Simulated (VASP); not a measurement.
# Dielectric calculation, with input and output: In₂Ge₂O₇ (part 1 of 2)

- system: In₂Ge₂O₇ (C2/m, 11 atoms in the cell)
- method: Kohn-Sham DFT of a periodic cell, PBEsol, VASP PAW PBE potentials, recommended, no spin polarisation (VASP 6.6.1)

The structure derives from an entry of the Crystallography Open Database. It belongs to a series of runs on one base structure; here: grid = ENCUT=300 k=3x3x3 EDIFF=1e-08 PREC=Accurate LREAL=False SIGMA=0.01.

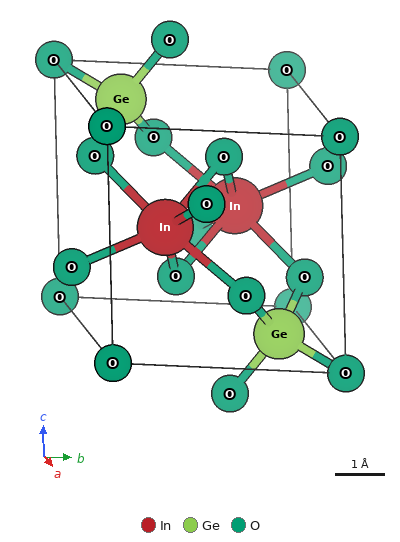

Fig. 1: The structure as given in the input (ball-and-stick view of the cell of the calculation, seen slightly off an axis; bonded neighbours outside the cell are drawn too). An atom can appear more than once, as a periodic image. Near neighbours in the periodic cell (some may lie outside the picture): In has 6 O at 2.12 to 2.20 Å; Ge has 4 O at 1.68 to 1.72 Å; O has 1 Ge at 1.72 Å and 2 In at 2.12 to 2.20 Å; O has 2 Ge at 1.68 Å.

### INCAR
```
SYSTEM = In2Ge2O7
PREC = Accurate
ENCUT = 300
EDIFF = 1E-8
ISMEAR = 0
SIGMA = 0.01
LREAL = .False.
LASPH = .True.
NELM = 100
ALGO = Normal
ISIF = 2
LWAVE = .False.
LCHARG = .False.
GGA = PS
LEPSILON = .True.
```

### KPOINTS
```
regular mesh
0
Gamma
  3 3 3
  0 0 0
```

### POSCAR
```
In2Ge2O7
1.0
    3.2950000000     -4.3600000000      0.0000000000
    3.2950000000      4.3600000000      0.0000000000
   -1.0208464019      0.0000000000      4.8027047196
In Ge O
2 2 7
Direct
    0.6930000000      0.3070000000      0.5000000000
    0.3070000000      0.6930000000      0.5000000000
    0.7680000000      0.7680000000      0.0920000000
    0.2320000000      0.2320000000      0.9080000000
    0.0780000000      0.4020000000      0.7110000000
    0.5980000000      0.9220000000      0.2890000000
    0.9220000000      0.5980000000      0.2890000000
    0.4020000000      0.0780000000      0.7110000000
    0.5900000000      0.5900000000      0.7820000000
    0.4100000000      0.4100000000      0.2180000000
    0.0000000000      0.0000000000      0.0000000000
```

Machine: 1 thread of Intel Xeon (Emerald Rapids), 450 GiB of memory available, shared host.

Launched with:
```bash
cat potpaw_PBE.64/In_d/POTCAR potpaw_PBE.64/Ge_d/POTCAR potpaw_PBE.64/O/POTCAR > POTCAR
mpirun -np 1 vasp_std > vasp.out
```

### OSZICAR
```
N       E                     dE             d eps       ncg     rms          rms(c)
DAV:   1     0.110618296990E+04    0.11062E+04   -0.32438E+04  1437   0.253E+03
DAV:   2     0.143052362285E+03   -0.96313E+03   -0.91351E+03  1252   0.762E+02
DAV:   3    -0.641466397490E+02   -0.20720E+03   -0.20333E+03  1267   0.244E+02
DAV:   4    -0.795175645483E+02   -0.15371E+02   -0.15221E+02  1360   0.781E+01
DAV:   5    -0.800700087101E+02   -0.55244E+00   -0.55130E+00  1448   0.141E+01    0.203E+01
DAV:   6    -0.715470374762E+02    0.85230E+01   -0.25186E+01  1984   0.759E+01    0.115E+01
DAV:   7    -0.714941543880E+02    0.52883E-01   -0.38017E+00  1464   0.885E+00    0.466E+00
DAV:   8    -0.713819822961E+02    0.11217E+00   -0.28741E-01  1584   0.559E+00    0.209E+00
DAV:   9    -0.713548941091E+02    0.27088E-01   -0.68451E-02  1984   0.337E+00    0.277E-01
DAV:  10    -0.713555678052E+02   -0.67370E-03   -0.10921E-02  1576   0.981E-01    0.225E-01
[... 185 further cycles ...]
RMM:  17    -0.110883637905E+01    0.43185E-06   -0.30374E-05  2584   0.143E-03    0.188E-04
RMM:  18    -0.110883425774E+01    0.21213E-05   -0.95958E-06  2566   0.140E-03    0.640E-05
RMM:  19    -0.110883336144E+01    0.89629E-06   -0.93215E-06  2546   0.142E-03    0.814E-05
RMM:  20    -0.110883343148E+01   -0.70040E-07   -0.50416E-06  2564   0.140E-03    0.374E-05
RMM:  21    -0.110883335620E+01    0.75282E-07   -0.10269E-05  2566   0.142E-03    0.490E-05
RMM:  22    -0.110883334269E+01    0.13516E-07   -0.47954E-06  2580   0.141E-03    0.447E-05
RMM:  23    -0.110883331954E+01    0.23147E-07   -0.86416E-06  2581   0.143E-03    0.534E-05
RMM:  24    -0.110883324204E+01    0.77504E-07   -0.28585E-06  2591   0.142E-03    0.411E-05
RMM:  25    -0.110883328024E+01   -0.38206E-07   -0.70831E-06  2608   0.144E-03    0.438E-05
RMM:  26    -0.110883339427E+01   -0.11403E-06   -0.40968E-06  2612   0.143E-03    0.689E-06
```

### Parts of OUTCAR
```
SYSTEM = In2Ge2O7
   PREC = Accurate
   ENCUT = 300
   EDIFF = 1E-8
   ISMEAR = 0
   LREAL = .False.
   LASPH = .True.
   NELM = 100
   ISIF = 2
   GGA = PS
   LEPSILON = .True.

 Found     10 irreducible k-points:

 Following reciprocal coordinates:
            Coordinates               Weight
  0.000000  0.000000  0.000000      1.000000
  0.333333  0.000000  0.000000      4.000000
  0.333333  0.333333  0.000000      2.000000
 -0.333333  0.333333  0.000000      2.000000
  0.000000  0.000000  0.333333      2.000000
  0.333333  0.000000  0.333333      4.000000
   k-points           NKPTS =     10   k-points in BZ     NKDIM =     10   number of bands    NBANDS=     57
   number of dos      NEDOS =    301   number of ions     NIONS =     11
   total plane-waves  NPLWV =  28672
   dimension x,y,z NGX =    32 NGY =   32 NGZ =   28
   dimension x,y,z NGXF=    64 NGYF=   64 NGZF=   56
   ions per type =               2   2   7
   NGX,Y,Z   is equivalent  to a cutoff of   9.73,  9.73,  9.48 a.u.
   NGXF,Y,Z  is equivalent  to a cutoff of  19.47, 19.47, 18.96 a.u.
 SYSTEM =  In2Ge2O7
   PREC   = accura    normal or accurate (medium, high low for compatibility)
   ISTART =      0    job   : 0-new  1-cont  2-samecut
   ICHARG =      2    charge: 1-file 2-atom 10-const
   ISPIN  =      1    spin polarized calculation?
   LNONCOLLINEAR =      F non collinear calculations
   LSORBIT =      F    spin-orbit coupling
   LASPH  =      T    aspherical Exc in radial PAW
   ENCUT  =  300.0 eV  22.05 Ry    4.70 a.u.   7.72  7.72  6.93*2*pi/ulx,y,z
   NELM   =    100;   NELMIN=  2; NELMDL= -5     # of ELM steps
   EDIFF  = 0.1E-07   stopping-criterion for ELM
   LREAL  =      F    real-space projection
   EDIFFG = 0.1E-06   stopping-criterion for IOM
   NSW    =      0    number of steps for IOM
   IBRION =     -1    ionic relax: 0-MD 1-quasi-New 2-CG
   NFREE  =      0    steps in history (QN), initial steepest desc. (CG)
   ISIF   =      2    stress and relaxation
   ISYM   =      2    0-nonsym 1-usesym 2-fastsym
   POTIM  = 0.5000    time-step for ionic-motion
   TEBEG  =    0.0;   TEEND  =   0.0 temperature during run
   PSTRESS=    0.0 pullay stress
   NELECT =      96.0000    total number of electrons
   NUPDOWN=      -1.0000    fix difference up-down
   EMIN   =  10.00;   EMAX   =-10.00  energy-range for DOS
   EFERMI =   0.00;   METHOD = LEGACY
   ISMEAR =     0;   SIGMA  =   0.01  broadening in eV -4-tet -1-fermi 0-gaus
   EFERMI_NEDOS =   21; number of points for ismear=-14 and -15
   IALGO  =     38    algorithm
   IMIX   =      4    mixing-type and parameters
     AMIX     =   0.40;   BMIX     =  1.00
     AMIX_MAG =   1.60;   BMIX_MAG =  1.00
  volume/ion in A,a.u.               =      12.54        84.66
  Fermi-wavevector in a.u.,A,eV,Ry     =   1.450594  2.741226 28.629705  2.104224
  Thomas-Fermi vector in A             =   2.568188
   LORBIT       =      0    0 simple, 1 ext, 2 COOP (PROOUT), +10 PAW based schemes
   GGA     = PS    functional components
   LHFCALC =     F    Hartree Fock is set to
   AEXX    =    0.0000 exact exchange contribution
   IVDW    =     0    specifies the selected vdW correction
   LEPSILON=     T    determine dielectric tensor
   LRPA    =     F    only Hartree local field effects (RPA)
 non-spin polarized calculation
 Gauss-broadening in eV      SIGMA  =   0.01
  energy-cutoff  :      300.00
  volume of cell :      137.99
 maximum number of plane-waves:      1637
   NGX = 15   NGY = 15   NGZ = 13

--------------------------------------- Ionic step        1  -------------------------------------------

 number of electron      96.0000040 magnetization

 E-fermi :   3.5439     XC(G=0): -10.8658     alpha+bet :-12.1150

 val. band max:        3.4914035386   @ k =   0.0000   0.0000   0.0000
 cond. band min:       5.7273899327   @ k =   0.0000   0.0000   0.0000
 fundamental gap:      2.2359863941
 Fermi energy:         3.5438649878

 k-point     1 :       0.0000    0.0000    0.0000
  band No.  band energies     occupation
      1     -19.7208      2.00000
      2     -19.4860      2.00000
      3     -19.4830      2.00000
      4     -19.4805      2.00000
      5     -19.4695      2.00000
      6     -19.4556      2.00000
      7     -19.1768      2.00000
      8     -19.1586      2.00000
      9     -19.1448      2.00000
     10     -19.1356      2.00000
     11     -15.6328      2.00000
     12     -14.1259      2.00000
     13     -13.4628      2.00000
     14     -13.4502      2.00000
     15     -13.2733      2.00000
     16     -13.2719      2.00000
     17     -13.2299      2.00000
     18      -8.6353      2.00000
     19      -8.5201      2.00000
     20      -8.4810      2.00000
     21      -8.4515      2.00000
     22      -8.4384      2.00000
     23      -8.4293      2.00000
     24      -8.3864      2.00000
     25      -8.3587      2.00000
     26      -8.3517      2.00000
     27      -8.0659      2.00000
     28      -4.2259      2.00000
     29      -3.8283      2.00000
     30      -2.0374      2.00000
     31      -1.0263      2.00000
     32      -0.9844      2.00000
     33      -0.8443      2.00000
     34       0.1021      2.00000
     35       0.1447      2.00000
     36       0.5546      2.00000
     37       0.9592      2.00000
     38       1.2981      2.00000
     39       1.7036      2.00000
     40       1.7855      2.00000
     41       2.1083      2.00000
     42       2.4314      2.00000
     43       2.4657      2.00000
     44       2.7682      2.00000
     45       2.8501      2.00000
     46       2.8523      2.00000
     47       3.0137      2.00000
     48       3.4914      2.00000
     49       5.7274      0.00000
     50      10.0688      0.00000
     51      11.2253      0.00000
     52      11.3746      0.00000
     53      11.6845      0.00000
     54      11.7719      0.00000
     55      12.3738      0.00000
     56      13.4188      0.00000
     57      14.0560      0.00000

 k-point     2 :       0.3333    0.0000    0.0000
  band No.  band energies     occupation
      1     -19.7261      2.00000
      2     -19.4842      2.00000
      3     -19.4799      2.00000
      4     -19.4792      2.00000
      5     -19.4689      2.00000
      6     -19.4566      2.00000
      7     -19.1728      2.00000
      8     -19.1615      2.00000
      9     -19.1472      2.00000
     10     -19.1325      2.00000
     11     -15.3553      2.00000
     12     -14.6635      2.00000
     13     -13.5748      2.00000
     14     -13.3757      2.00000
     15     -13.3107      2.00000
     16     -13.2479      2.00000
     17     -12.9166      2.00000
     18      -8.6438      2.00000
     19      -8.5983      2.00000
     20      -8.5385      2.00000
     21      -8.5161      2.00000
     22      -8.4801      2.00000
     23      -8.3832      2.00000
     24      -8.3213      2.00000
     25      -8.3037      2.00000
     26      -8.2058      2.00000
     27      -8.0536      2.00000
     28      -4.7216      2.00000
     29      -3.2147      2.00000
     30      -1.7586      2.00000
     31      -1.2073      2.00000
     32      -0.9912      2.00000
     33      -0.7423      2.00000
     34      -0.1675      2.00000
     35       0.0355      2.00000
     36       0.5210      2.00000
     37       1.0133      2.00000
     38       1.2563      2.00000
     39       1.6068      2.00000
     40       1.8194      2.00000
     41       2.0195      2.00000
     42       2.3708      2.00000
     43       2.4816      2.00000
     44       2.6092      2.00000
     45       2.8592      2.00000
     46       2.9109      2.00000
     47       3.0916      2.00000
     48       3.3071      2.00000
     49       7.3278      0.00000
     50       9.4244      0.00000
     51      10.8242      0.00000
     52      11.1221      0.00000
     53      11.8646      0.00000
     54      12.1246      0.00000
     55      12.2971      0.00000
     56      13.4083      0.00000
     57      13.5317      0.00000

 k-point     3 :       0.3333    0.3333    0.0000
  band No.  band energies     occupation
      1     -19.7251      2.00000
      2     -19.4844      2.00000
      3     -19.4797      2.00000
      4     -19.4786      2.00000
      5     -19.4686      2.00000
      6     -19.4597      2.00000
      7     -19.1724      2.00000
      8     -19.1616      2.00000
      9     -19.1473      2.00000
     10     -19.1326      2.00000
     11     -15.1458      2.00000
     12     -14.8180      2.00000
     13     -13.6641      2.00000
     14     -13.5077      2.00000
     15     -13.3483      2.00000
     16     -13.1149      2.00000
     17     -12.9017      2.00000
     18      -8.6557      2.00000
     19      -8.6266      2.00000
     20      -8.5582      2.00000
     21      -8.5281      2.00000
     22      -8.4800      2.00000
     23      -8.3461      2.00000
     24      -8.3420      2.00000
     25      -8.2831      2.00000
     26      -8.1452      2.00000
     27      -8.0081      2.00000
     28      -4.9011      2.00000
     29      -2.5034      2.00000
     30      -1.6579      2.00000
     31      -1.6003      2.00000
     32      -1.2103      2.00000
     33      -0.3670      2.00000
     34      -0.3606      2.00000
     35      -0.0624      2.00000
     36      -0.0542      2.00000
     37       1.1603      2.00000
     38       1.2670      2.00000
     39       1.5341      2.00000
     40       1.7887      2.00000
     41       2.1991      2.00000
     42       2.3339      2.00000
     43       2.6503      2.00000
     44       2.7204      2.00000
     45       2.7714      2.00000
     46       2.8479      2.00000
     47       3.0897      2.00000
     48       3.2097      2.00000
     49       8.6096      0.00000
     50       9.1343      0.00000
     51       9.9505      0.00000
     52      10.8692      0.00000
     53      12.1527      0.00000
     54      12.4310      0.00000
     55      12.4439      0.00000
     56      13.3196      0.00000
     57      13.4391      0.00000

 k-point     4 :      -0.3333    0.3333    0.0000
  band No.  band energies     occupation
      1     -19.7184      2.00000
      2     -19.4860      2.00000
      3     -19.4843      2.00000
      4     -19.4800      2.00000
      5     -19.4692      2.00000
      6     -19.4594      2.00000
      7     -19.1757      2.00000
      8     -19.1583      2.00000
      9     -19.1447      2.00000
     10     -19.1354      2.00000
     11     -15.4202      2.00000
     12     -14.2953      2.00000
     13     -13.6164      2.00000
     14     -13.5045      2.00000
     15     -13.4021      2.00000
     16     -13.1727      2.00000
     17     -13.1308      2.00000
     18      -8.6375      2.00000
     19      -8.6179      2.00000
     20      -8.5612      2.00000
     21      -8.5256      2.00000
     22      -8.5045      2.00000
     23      -8.3703      2.00000
     24      -8.3386      2.00000
     25      -8.2634      2.00000
     26      -8.1196      2.00000
     27      -8.0371      2.00000
     28      -4.6154      2.00000
     29      -3.0508      2.00000
     30      -1.9659      2.00000
     31      -1.1373      2.00000
     32      -0.8938      2.00000
     33      -0.8165      2.00000
     34      -0.0706      2.00000
     35      -0.0312      2.00000
     36       0.1859      2.00000
     37       1.2907      2.00000
     38       1.3615      2.00000
     39       1.6416      2.00000
     40       1.7504      2.00000
     41       1.9839      2.00000
     42       2.2196      2.00000
     43       2.4369      2.00000
     44       2.6160      2.00000
     45       2.7798      2.00000
     46       2.8166      2.00000
     47       3.0492      2.00000
     48       3.3626      2.00000
     49       7.7362      0.00000
     50       9.8790      0.00000
```

Timing: the VASP run behind this (11 atoms in its input) took 9.9 min of wall time on one MPI rank of Intel Xeon Platinum 8559C (Emerald Rapids). The machine was shared, so the time is rough.
